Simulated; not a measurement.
# SiO2 (P3_121): Cd_Si, q = +1

Aim: the structure, spin and electronic states of Cd_Si in SiO2 (P3_121) with charge +1. The model is a cell of 72 host atoms with 1 Si taken out and 1 Cd put in.

Program: an electronic-structure code. Level of theory: plane-wave PAW DFT, r2SCAN; relaxation and single points of a defect supercell at fixed charge in a uniform background. Results are calculated unless marked as measured.

**1. Starting point**

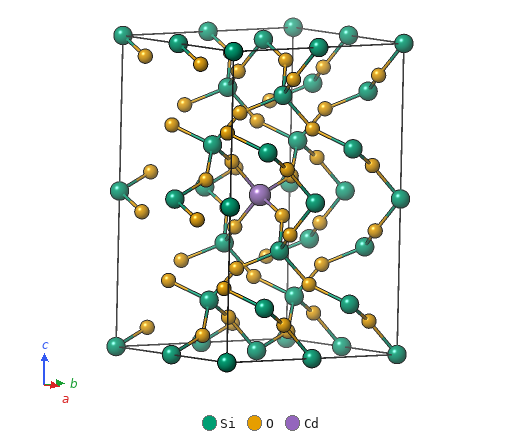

Start, viewed slightly off an axis; silicon teal, oxygen orange, cadmium purple. Bonds to atoms that aren't drawn are left out. Some periodic images of atoms are drawn too.

The cell holds 72 atoms: 23 Si, 48 O and 1 Cd. Cell: a = 9.842 Å, b = 9.842 Å, c = 10.833 Å, α = 90.0°, β = 90.0°, γ = 120.0°. It derives from SiO2 (space group P3_121). Nearest the centre at fractional (0.266, 0.266, 0.500): Cd10 at 0.00 Å, O9 at 1.61 Å, O14 at 1.61 Å, O16 at 1.62 Å, O4 at 1.62 Å, Si30 at 3.06 Å, Si38 at 3.06 Å, Si12 at 3.06 Å. The cell carries charge +1.

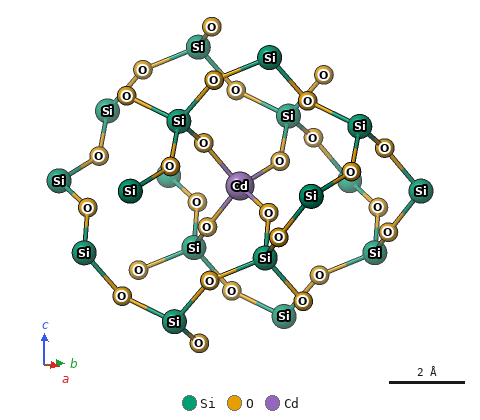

The atoms within 5 Å of the centre.

The host's dielectric constants go in as inputs: (2.49, 2.49, 2.52) for the electrons alone, (4.64, 4.64, 4.86) with the ions, computed on the host (DFPT, PBEsol, on the r2SCAN cell), and a cell off the functional's own equilibrium shifts the ionic part.

The cell's shortest repeat is 9.8 Å.

Spin is on, and the cell's moment is fixed at 1 μB.

**2. Relaxing the atoms, r2SCAN**

Random displacements of about 0.05 Å break the site symmetry at the start, so that the relaxation can reach a distorted minimum if there is one. Forces are taken at one point at (¼, ¼, ¼). The cell holds 1 electron fewer than the neutral one, with a uniform background that keeps it neutral on the whole. The electron count is odd, so at least one spin is unpaired; this run locks the moment at 1 μB.

Input file qp1_M1.relax/input.yaml:

```yaml
crystal:
  lattice:
    - [9.84220413, 0.0, 0.0]
    - [-4.92110207, 8.52359881, 0.0]
    - [0.0, 0.0, 10.83306953]
  atoms:
    - { symbol: Si, position: [0.26551436, 0.26551436, 0.0] }
    - { symbol: Si, position: [0.0, 0.23448564, 0.33333333] }
    - { symbol: Si, position: [0.23448564, 0.0, 0.16666667] }
    - { symbol: O, position: [0.13451903, 0.2066065, 0.39229212] }
    - { symbol: O, position: [0.2933935, 0.42791253, 0.05895878] }
    - { symbol: O, position: [0.07208747, 0.36548097, 0.22562545] }
    - { symbol: O, position: [0.2066065, 0.13451903, 0.10770788] }
    - { symbol: O, position: [0.36548097, 0.07208747, 0.27437455] }
    - { symbol: O, position: [0.42791253, 0.2933935, 0.44104122] }
    - { symbol: Cd, position: [0.26551436, 0.26551436, 0.5] }
    - { symbol: Si, position: [0.0, 0.23448564, 0.83333333] }
    - { symbol: Si, position: [0.23448564, 0.0, 0.66666667] }
    - { symbol: O, position: [0.13451903, 0.2066065, 0.89229212] }
    - { symbol: O, position: [0.2933935, 0.42791253, 0.55895878] }
    - { symbol: O, position: [0.07208747, 0.36548097, 0.72562545] }
    - { symbol: O, position: [0.2066065, 0.13451903, 0.60770788] }
    - { symbol: O, position: [0.36548097, 0.07208747, 0.77437455] }
    - { symbol: O, position: [0.42791253, 0.2933935, 0.94104122] }
    - { symbol: Si, position: [0.26551436, 0.76551436, 0.0] }
    - { symbol: Si, position: [0.0, 0.73448564, 0.33333333] }
    - { symbol: Si, position: [0.23448564, 0.5, 0.16666667] }
    - { symbol: O, position: [0.13451903, 0.7066065, 0.39229212] }
    - { symbol: O, position: [0.2933935, 0.92791253, 0.05895878] }
    - { symbol: O, position: [0.07208747, 0.86548097, 0.22562545] }
    - { symbol: O, position: [0.2066065, 0.63451903, 0.10770788] }
    - { symbol: O, position: [0.36548097, 0.57208747, 0.27437455] }
    - { symbol: O, position: [0.42791253, 0.7933935, 0.44104122] }
    - { symbol: Si, position: [0.26551436, 0.76551436, 0.5] }
    - { symbol: Si, position: [0.0, 0.73448564, 0.83333333] }
    - { symbol: Si, position: [0.23448564, 0.5, 0.66666667] }
    - { symbol: O, position: [0.13451903, 0.7066065, 0.89229212] }
    - { symbol: O, position: [0.2933935, 0.92791253, 0.55895878] }
    - { symbol: O, position: [0.07208747, 0.86548097, 0.72562545] }
    - { symbol: O, position: [0.2066065, 0.63451903, 0.60770788] }
    - { symbol: O, position: [0.36548097, 0.57208747, 0.77437455] }
    - { symbol: O, position: [0.42791253, 0.7933935, 0.94104122] }
    - { symbol: Si, position: [0.76551436, 0.26551436, 0.0] }
    - { symbol: Si, position: [0.5, 0.23448564, 0.33333333] }
    - { symbol: Si, position: [0.73448564, 0.0, 0.16666667] }
    - { symbol: O, position: [0.63451903, 0.2066065, 0.39229212] }
    - { symbol: O, position: [0.7933935, 0.42791253, 0.05895878] }
    - { symbol: O, position: [0.57208747, 0.36548097, 0.22562545] }
    - { symbol: O, position: [0.7066065, 0.13451903, 0.10770788] }
    - { symbol: O, position: [0.86548097, 0.07208747, 0.27437455] }
    - { symbol: O, position: [0.92791253, 0.2933935, 0.44104122] }
    - { symbol: Si, position: [0.76551436, 0.26551436, 0.5] }
    - { symbol: Si, position: [0.5, 0.23448564, 0.83333333] }
    - { symbol: Si, position: [0.73448564, 0.0, 0.66666667] }
    - { symbol: O, position: [0.63451903, 0.2066065, 0.89229212] }
    - { symbol: O, position: [0.7933935, 0.42791253, 0.55895878] }
    - { symbol: O, position: [0.57208747, 0.36548097, 0.72562545] }
    - { symbol: O, position: [0.7066065, 0.13451903, 0.60770788] }
    - { symbol: O, position: [0.86548097, 0.07208747, 0.77437455] }
    - { symbol: O, position: [0.92791253, 0.2933935, 0.94104122] }
    - { symbol: Si, position: [0.76551436, 0.76551436, 0.0] }
    - { symbol: Si, position: [0.5, 0.73448564, 0.33333333] }
    - { symbol: Si, position: [0.73448564, 0.5, 0.16666667] }
    - { symbol: O, position: [0.63451903, 0.7066065, 0.39229212] }
    - { symbol: O, position: [0.7933935, 0.92791253, 0.05895878] }
    - { symbol: O, position: [0.57208747, 0.86548097, 0.22562545] }
    - { symbol: O, position: [0.7066065, 0.63451903, 0.10770788] }
    - { symbol: O, position: [0.86548097, 0.57208747, 0.27437455] }
    - { symbol: O, position: [0.92791253, 0.7933935, 0.44104122] }
    - { symbol: Si, position: [0.76551436, 0.76551436, 0.5] }
    - { symbol: Si, position: [0.5, 0.73448564, 0.83333333] }
    - { symbol: Si, position: [0.73448564, 0.5, 0.66666667] }
    - { symbol: O, position: [0.63451903, 0.7066065, 0.89229212] }
    - { symbol: O, position: [0.7933935, 0.92791253, 0.55895878] }
    - { symbol: O, position: [0.57208747, 0.86548097, 0.72562545] }
    - { symbol: O, position: [0.7066065, 0.63451903, 0.60770788] }
    - { symbol: O, position: [0.86548097, 0.57208747, 0.77437455] }
    - { symbol: O, position: [0.92791253, 0.7933935, 0.94104122] }
  host:
    repeats: [2, 2, 2]
    atoms:
      - { symbol: Si, position: [0.53102872, 0.53102872, 0.0] }
      - { symbol: Si, position: [0.0, 0.46897128, 0.66666667] }
      # ... 7 more atoms of the perfect host
total_charge: 1
basis:
  ecutwfc: 500
  xc_grid: 2
hamiltonian:
  xc: r2scan
  pseudopotentials: { kind: paw, paw: { folder: soft_1 } }
kpoints:
  mp_grid: { grid: [1, 1, 1], shift: [0.25, 0.25, 0.25] }
magnetization:
  spin_polarized: true
  initial_magnetization: 1
  spin_locking: { lock_magnetization: hard }
scf:
  occupations: { method: fixed }
  max_iter: 80
output:
  forces: true
  charged_corrections:
    epsilon: [2.49, 2.49, 2.52]
    static_epsilon: [4.64, 4.64, 4.86]
    defect_position: [0.265514, 0.265514, 0.5]
relax:
  f_tol: 0.02
  max_steps: 80
  random_displacement: { amplitude: 0.05, seed: 6004 }
checkpoint:
  write: "../qp1_M1.relax.run"
  compress: false
  write_wavefunctions: true
  write_every: 100000
```

Run with:

```console
> dft run input.yaml --threads 4 --pin off --max-ram 15073MiB --backend cpu --events-out ev --progress --plain --runs-dir out
```

Numbers of over 12 decimals in the logs are rounded to 6 here.

Log:

```text
[... repeated set-up lines and file paths are left out, and long positions are rounded to six places ...]
Warning: This run holds its total moment fixed (magnetization.spin_locking.lock_magnetization: hard) and mixes its density by anderson or broyden (scf.mixing.algorithm, typed or taken by auto). [...]
Engine: dft, aarch64-unknown-linux-gnu
Pseudopotentials: kind: paw
Pseudopotential: Si, paw, valence charge 4, recommended cutoff 500 eV (meta_gga), soft_1/Si.paw
Pseudopotential: O, paw, valence charge 6, recommended cutoff 500 eV (meta_gga), soft_1/O.paw
Pseudopotential: Cd, paw, valence charge 20, recommended cutoff 500 eV (meta_gga), soft_1/Cd.paw
Functional definition: r2SCAN
  parameter k0 = 0.174
  parameter k1 = 0.065
  parameter a1 = 4.9479
  exchange = r2scan_x(k0 = k0, k1 = k1, a1 = a1)
  correlation = r2scan_c
Crystal: 72 atoms, lattice volume = 908.797 Å³
Basis set: ecut = 500 eV, 23025 PW (Γ), exchange–correlation on 144×144×160 points (8 copies of the dense FFT grid, shifted against one another)
Bands: 272, of which v1, the nominal top of the filled ones, is band 200 counted from 1 (199 counted from 0)
Symmetry: 1 space group operations
k-points: 1
Non-local potential: Si, projectors of the file, l = 0: 2, l = 1: 2, l = 2: 1
Non-local potential: O, projectors of the file, l = 0: 2, l = 1: 2, l = 2: 1
Non-local potential: Cd, projectors of the file, l = 0: 3, l = 1: 2, l = 2: 2, l = 3: 1
PAW form: soft (Blöchl's): semilocal exchange-correlation on the pseudo side does not see the compensation charge
PAW frozen core: Si, regenerated for the run's functional (the file was generated under x = pbe(κ = 0.804, μ = 0.219515), c = pbe(β = 0.066725))
PAW frozen core: O, regenerated for the run's functional (the file was generated under x = pbe(κ = 0.804, μ = 0.219515), c = pbe(β = 0.066725))
PAW frozen core: Cd, regenerated for the run's functional (the file was generated under x = pbe(κ = 0.804, μ = 0.219515), c = pbe(β = 0.066725))
PAW one-centre angular grid: Si, 302 points (default); XC on 160 Gauss nodes
PAW one-centre angular grid: O, 302 points (default); XC on 160 Gauss nodes
PAW one-centre angular grid: Cd, 590 points (default); XC on 160 Gauss nodes
Initial density: superposition of atomic densities (chi_scale 0.1, normalization cell, long waves kept (reshape's long-wave potential 0.72 eV rms))
Starting moments: Σ|m| = 1 μB on 72 of 72 sites
Initial wavefunctions: pseudopotential atomic-orbital guess
Functional: x = r2scan, c = r2scan; τ floored in thin density (d = 2e-4 eV/Å³)
SCF iter   1: F=—  HF=-50369.856962 eV  |F-HF|=—  |Δ(HF+E_count)|=         —  Δρ=7.00e-2 (↑6.97e-2 ↓7.00e-2)  dr2=2.03e2  dr2_τ=4.23e0  dr2_m=1.43e-1  M=1.000 μB ∫|m|=1.029 μB  β_m=1.20  ethr=3.10e-3  ⟨swp⟩=5.0  Hψ=2048  notcnv=0  defer=140
preconditioner: auto → Resta (q_TF=auto, 2.379 Å⁻¹)  ε∞=2.6  [insulator: Δε(μ)=0.043 eV  Ē_g=19.365 eV  n_scr=212 (ndim 8)  ℏωp=24.3 eV  f_vac=0.007  ε∞_Penn≈2.6]
spin=Collinear: Resta preconditioning applied to the charge; magnetization (m = ρ↑ − ρ↓) channel mixes plain (no charge-response kernel on spin).
SCF iter   2: F=—  HF=-50330.245864 eV  |F-HF|=—  |Δ(HF+E_count)|=    3.96e1  Δρ=3.68e-2 (↑3.41e-2 ↓3.68e-2)  dr2=4.16e1  dr2_τ=6.61e-1  dr2_m=4.15e-1  M=1.000 μB ∫|m|=1.240 μB  β_m=1.20  ethr=3.10e-3  ⟨swp⟩=5.0  Hψ=978  notcnv=0  defer=141  κ⁻¹=1.0e0(r=1)
SCF iter   3: F=—  HF=-50326.631761 eV  |F-HF|=—  |Δ(HF+E_count)|=    3.61e0  Δρ=1.94e-2 (↑1.94e-2 ↓1.91e-2)  dr2=9.86e0  dr2_τ=1.71e-1  dr2_m=3.61e-2  M=1.000 μB ∫|m|=1.173 μB  β_m=1.20  ethr=3.10e-3  ⟨swp⟩=2.5  Hψ=927  notcnv=0  defer=141  κ⁻¹=1.2e-1(r=2)
SCF iter   4: F=—  HF=-50327.373223 eV  |F-HF|=—  |Δ(HF+E_count)|=   7.41e-1  Δρ=1.21e-2 (↑1.20e-2 ↓1.21e-2)  dr2=2.48e0  dr2_τ=5.68e-2  dr2_m=6.42e-3  M=1.000 μB ∫|m|=1.163 μB  β_m=1.20  ethr=2.47e-3  ⟨swp⟩=3.0  Hψ=801  notcnv=0  defer=141  κ⁻¹=1.3e-2(r=3)
SCF iter   5: F=—  HF=-50327.729005 eV  |F-HF|=—  |Δ(HF+E_count)|=   3.56e-1  Δρ=6.90e-3 (↑6.85e-3 ↓6.90e-3)  dr2=7.54e-1  dr2_τ=2.03e-2  dr2_m=2.27e-3  M=1.000 μB ∫|m|=1.190 μB  β_m=1.20  ethr=6.22e-4  ⟨swp⟩=2.0  Hψ=491  notcnv=0  defer=141  κ⁻¹=4.2e-3(r=4)
SCF iter   6: F=—  HF=-50327.904750 eV  |F-HF|=—  |Δ(HF+E_count)|=   1.76e-1  Δρ=1.39e-3 (↑1.39e-3 ↓1.33e-3)  dr2=4.43e-2  dr2_τ=1.26e-3  dr2_m=1.46e-3  M=1.000 μB ∫|m|=1.267 μB  β_m=1.20  ethr=1.89e-4  ⟨swp⟩=3.0  Hψ=817  notcnv=0  defer=141  κ⁻¹=5.4e-4(r=5)
SCF iter   7: F=—  HF=-50327.924072 eV  |F-HF|=—  |Δ(HF+E_count)|=   1.93e-2  Δρ=9.05e-4 (↑9.05e-4 ↓8.80e-4)  dr2=1.29e-2  dr2_τ=4.20e-4  dr2_m=1.41e-3  M=1.000 μB ∫|m|=1.332 μB  β_m=1.20  ethr=1.11e-5  ⟨swp⟩=3.0  Hψ=885  notcnv=0  defer=141  κ⁻¹=6.6e-5(r=6)
SCF iter   8: F=—  HF=-50327.935587 eV  |F-HF|=—  |Δ(HF+E_count)|=   1.15e-2  Δρ=7.33e-4 (↑7.33e-4 ↓7.05e-4)  dr2=6.05e-3  dr2_τ=2.04e-4  dr2_m=1.27e-3  M=1.000 μB ∫|m|=1.428 μB  β_m=1.20  ethr=3.24e-6  ⟨swp⟩=3.0  Hψ=819  notcnv=0  defer=141  κ⁻¹=1.6e-5(r=7)
SCF iter   9: F=—  HF=-50327.948873 eV  |F-HF|=—  |Δ(HF+E_count)|=   1.33e-2  Δρ=5.87e-4 (↑5.49e-4 ↓5.87e-4)  dr2=3.58e-3  dr2_τ=7.57e-5  dr2_m=5.41e-4  M=1.000 μB ∫|m|=1.555 μB  β_m=1.20  ethr=1.52e-6  ⟨swp⟩=3.0  Hψ=884  notcnv=0  defer=141  κ⁻¹=3.9e-6(r=8)
[...]
relax step  17: F+E_penalty+E_count = -50343.06401772 eV  Δ(F+E_penalty+E_count) = +6.909e-4 eV  max|allowed force component| = 7.021e-2 eV/Å  Δτ_max = 0.0195 Å  (12 SCF iters, rejected (line search))
[...]
relax step  18: F+E_penalty+E_count = -50343.06496055 eV  Δ(F+E_penalty+E_count) = -2.519e-4 eV  max|allowed force component| = 1.549e-2 eV/Å  Δτ_max = 0.0058 Å  (11 SCF iters, accepted)
NSCF: frozen V_eff on 1 k-points
the band table was solved once a step of the walk had ended and its energy, with any forces and stress, was formed, with the checks that follow a solve (2853 applications of the Hamiltonian). They found nothing against the state; [...]
iter 1 solved again at ethr=2.37e-11 eV; its pass at ethr=3.10e-3 eV (dr2=9.47e-8 eV) is discarded
SCF iter   1: F=—  HF=-50343.064960 eV  |F-HF|=—  |Δ(HF+E_count)|=         —  Δρ=2.56e-6 (↑2.27e-6 ↓2.56e-6)  dr2=9.46e-8  dr2_τ=1.62e-9  dr2_m=1.54e-9  M=1.000 μB ∫|m|=3.302 μB  β_m=1.20  ethr=2.37e-11  ⟨swp⟩=1.0  Hψ=1510  notcnv=0
SCF iter   2: F=-50343.064961 eV  HF=-50343.064961 eV  |F-HF|=5.89e-8  |Δ(HF+E_count)|=   5.03e-8  Δρ=2.03e-6 (↑1.76e-6 ↓2.03e-6)  dr2=6.05e-8  dr2_τ=8.49e-10  dr2_m=5.79e-10  M=1.000 μB ∫|m|=3.302 μB  ethr=2.37e-11  ⟨swp⟩=3.0  Hψ=1193  notcnv=0
SCF 19 converged in 2 iterations: F = -50343.064961 eV  dr2 = 6.05e-8
NSCF: frozen V_eff on 1 k-points
the band table was solved once a step of the walk had ended and its energy, with any forces and stress, was formed, with the checks that follow a solve (1886 applications of the Hamiltonian). They found nothing against the state; [...]
SCF converged after 2 iterations
Stability not checked: this state was not tested for a lower state beside it, because the mixer in use, unlike msr1, does not test its closes by its own steps (another_mixer; see scf.mixing.algorithm and scf.lower_state_search)
Magnetization: 1.0000 μB (200.0000 up, 199.0000 down)
Absolute magnetization: 3.3045 μB (∫|ρ↑−ρ↓|, with the PAW one-centre terms)
Spin contamination: 1.0083 ħ² per cell (⟨S²⟩ above its minimum at these occupations)
Per-site moments (μB) at R_I (Å): [(-0.000170546, 0.667216), (-0.0022864, 0.660467), (-0.000153319, 0.663511), [... 69 left out ...]
Free energy (F): -50343.064961 eV
Harris-Foulkes:  -50343.064961 eV  (|F-HF|=5.89e-8)
Internal energy: -50343.064961 eV  (E = F + TS)
E sigma→0 (E₀):  -50343.064961 eV
Fermi energy:    2.629938 (↑ 2.272760, ↓ 2.629938) eV
--- Per-component energies (eV) ---
  E_band       = -2431.764720
  E_kinetic    = 9763.241145
  E_local      = -27580.694651  (includes V_loc(G=0)·N_el)
  E_nonlocal   = 3093.314823
  E_hartree    = 10548.261751
  E_xc         = -4801.987162
  E_vxc        = -6365.482833  (∫ρ·V_xc dr)
  E_paw        = -24001.032733  (= ΣΔE_a)
  E_vpaw       = -2838.576781  (= ΣTr[D̂ρ^β])
  E_aug_tail   = 0.013477  (compensation charges beyond the density's cutoff)
  E_vtau       = 399.896319  (kinetic-family band-sum trace: ∫τ·v_τ [+ j·A + Jᵃ·Aᵃ] dr)
  E_ewald      = -17360.325710
  E_core_change = -3.855900  (= ΣΔE_core)
  E_smearing   = -0.000000  (= −TS)
  E_closure    = -0.000000  (closes the sum)
  E_deformation_potential = 12.016699  (in the stress; not in F)
  Σ components = -50343.064961   (vs F -50343.064961, Δ=0.00e0)
--- Forces (eV/Å), atoms counted from 1 ---
  atom   1  Si     0.00308773     0.00411365     0.00433314
  atom   2  Si     0.00702827     0.00091769    -0.01161694
  [... 1 atom left out ...]
  atom   4  O     -0.01546379    -0.00046562    -0.00756662
  [... 4 atoms left out ...]
  atom   9  O      0.00249770     0.00127930     0.00054187
  atom  10  Cd     0.00470306    -0.00155126     0.00033821
  [... 1 atom left out ...]
  atom  12  Si    -0.00735358     0.00358334     0.00444494
  [... 1 atom left out ...]
  atom  14  O     -0.00479779     0.00785009     0.00346282
  [... 1 atom left out ...]
  atom  16  O      0.00506015    -0.00839007     0.00172697
  [... 13 atoms left out ...]
  atom  30  Si    -0.00650113     0.00543720    -0.00157156
  [... 1 atom left out ...]
  atom  32  O     -0.00347101    -0.00104182     0.00013110
  [... 5 atoms left out ...]
  atom  38  Si    -0.00267567     0.00178661    -0.00336090
  [... 34 atoms left out ...]
  max |Σ_I F_I| component: 1.92e-3 eV/Å
--- Charged-cell corrections in eV (Makov–Payne, q = +1.000 e, ε = [4.640, 4.640, 4.860]) ---
  F (periodic)     = -50343.064961  (uncorrected; the corrections below are reported, never added to it)
  E_corr1          = +0.447975  (monopole, q²α_M/2ε̄L, of the cell on which ε is isotropic)
  F Makov-Payne    = -50342.616986  (F + E_corr1; no measured alignment; for a localised charge, not one spread in a band: unchecked)
  no potential alignment in this run, which stands beside a crystal: run the host's input off dft write-host-input, and read the two finished runs by dft place-levels (neither reads a slab, a wire or a sheet, whose cell leaves a vacuum)
--- Band table (eV) ---
  k-point 0 ↑: bands = ["-99.9481", "-60.1633", "-60.1304", "-60.0819", [... 264 left out ...] "15.0148", "15.0875", "15.1361", "15.1698"]
  k-point 0 ↓: bands = ["-99.9034", "-60.1223", "-60.0781", "-60.0434", [... 264 left out ...] "15.0339", "15.1009", "15.1601", "15.1768"]
--- Relaxed structure (18 steps of the walk, 13 accepted, 0 SCFs on fresh bases) ---
  F+E_penalty+E_count = -50343.06496055 eV   max|allowed force component| = 1.549e-2 eV/Å
  atoms:
    - { symbol: Si, position: [0.275774, 0.276151, 0.000463] }
    - { symbol: Si, position: [-0.007839, 0.221429, 0.321388] }
    [... 1 atom left out ...]
    - { symbol: O, position: [0.130142, 0.182702, 0.353182] }
    [... 4 atoms left out ...]
    - { symbol: O, position: [0.503136, 0.332846, 0.428524] }
    - { symbol: Cd, position: [0.279998, 0.281774, 0.500825] }
    [... 1 atom left out ...]
    - { symbol: Si, position: [0.221074, -0.006933, 0.679416] }
    [... 1 atom left out ...]
    - { symbol: O, position: [0.333632, 0.505606, 0.572673] }
    [... 1 atom left out ...]
    - { symbol: O, position: [0.182293, 0.130902, 0.647955] }
    [... 13 atoms left out ...]
    - { symbol: Si, position: [0.226532, 0.527030, 0.681118] }
    [... 1 atom left out ...]
    - { symbol: O, position: [0.286226, 0.945201, 0.558157] }
    [... 5 atoms left out ...]
    - { symbol: Si, position: [0.525853, 0.226845, 0.320106] }
    [... 34 atoms left out ...]
```

Run time: 17 min. Hardware: 4 threads of Arm Neoverse V1, shared host; peak memory 3.7 GiB; 66 min of CPU time.

(Continued in part 2 of 2.)

[Logs are printed without paths, hosts, clocks, repeated set-up lines and the standing remarks that a program may print on its own settings, such as how far it seeks lower states.]

[Hosts, paths, dates, database ids (printed as entryN), source tags and the programs' standing remarks are cut or masked in the printed files.]

[A defect's name tells the site on which it was built; relaxed atoms can leave that site.]

[For some hosts the program warned that the k-mesh of the response run may be too coarse for force constants and the static dielectric constant; such warnings are not shown here.]
